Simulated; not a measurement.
## PtS2 (P-3m1): energy less the reference against volume, fitted and tested on a withheld row

System: PtS2 (P-3m1), 2 S and 1 Pt in the cell. From the study “Phonons of PtS2 (P-3m1) against volume”.

Method: DFT PBEsol+D3(BJ), scalar-relativistic, plane waves, PAW; PAW set soft_1. Settings shared by all rows: cutoff 420 eV. Spin-orbit coupling is left out, which can matter for the heavy elements here. The PAW files were made for PBE; the program adapts parts of them to the functional of the run, but their partial waves stay those of PBE, an approximation that was not tested in this session. Only the zone centre was solved, so an instability at another wavevector cannot show here.

Each row is one cell with its response, relaxed at fixed volume as far as symmetry leaves anything free; energies are extrapolated to zero smearing, and E0 is that at rest; shape and atoms are relaxed in each cell where symmetry leaves them free; all runs use 15×15×12 k points and Methfessel-Paxton smearing of 0.2 eV.

The table, with one value held back:

```csv
volume (Å³/atom),energy less the reference (meV/atom)
14.428,54.37
14.749,32.57
15.07,17.13
15.39,7.10
15.711,1.65
15.871,?
16.031,0.00
16.352,1.40
16.673,5.10
16.993,10.44
```

Choose a law, fit it, and give the withheld energy less the reference (volume = 15.871 Å³/atom).

**Law.** Energy against volume follows the Birch–Murnaghan form, which is a polynomial in the Eulerian strain: third order, a cubic in t = (V/15.871)^(−2/3) − 1. In symbols, E = c0 + c1 t + c2 t² + c3 t³, with energy less the reference in meV/atom.

**Fit.** Least squares on 9 rows gives c0 = 0.48442, c1 = 125.534, c2 = 8992.71 and c3 = 24807.9.

```csv
volume (Å³/atom),t,computed,fit,computed − fit
14.428,0.065611,54.37,54.440,-0.070
14.749,0.050093,32.57,32.457,0.113
15.07,0.035128,17.13,17.066,0.064
15.39,0.020729,7.10,7.172,-0.072
15.711,0.0067778,1.65,1.756,-0.106
16.031,-0.0066649,0.00,0.040,-0.040
16.352,-0.019708,1.40,1.313,0.087
16.673,-0.032331,5.10,4.987,0.113
16.993,-0.044517,10.44,10.529,-0.089
```

The slope vanishes at t = -0.007194, so the minimum lies at V = 15.871 × (1 + t)^(−3/2) = 16.04 Å³/atom. There B = V d²E/dV² = (4/9)(1 + t)² (d²E/dt²) / V = 74 GPa.

**Prediction.** At volume = 15.871 Å³/atom, t = 0, so the law predicts 0.484 meV/atom. The computed value is 0.40 meV/atom, 0.084 below the prediction. The row lies between fitted rows, so this is an interpolation. The miss is about equal to the rms residual of the fit, 0.087.

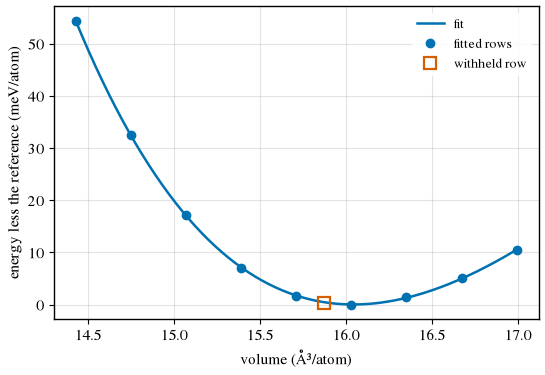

The rows, the fitted law and the withheld row.

Measured cost of this study's runs, whether or not they are used above (PBEsol+D3(BJ), PtS2, 3 atoms, cutoff 420 eV), all on 4 threads of Intel Xeon Platinum 8581C at 2.10GHz (Emerald Rapids), shared host:

| run | k-mesh | runs | wall time |
| --- | --- | --- | --- |
| cell relaxation | 6×6×4 | 1 | 1.9 s |
| cell relaxation | 15×15×10 | 1 | 9.4 s |
| cell relaxation | 15×15×12 | 10 | 7.8 to 14 s each |
| DFPT phonons | 15×15×12 | 10 | 35 to 44 s each |

[Logs are printed without paths, hosts, clocks, repeated set-up lines and the standing remarks that a program may print on its own settings, such as how far it seeks lower states.]

[Hosts, paths, dates, database ids (printed as entryN), source tags and the programs' standing remarks are cut or masked in the printed files.]
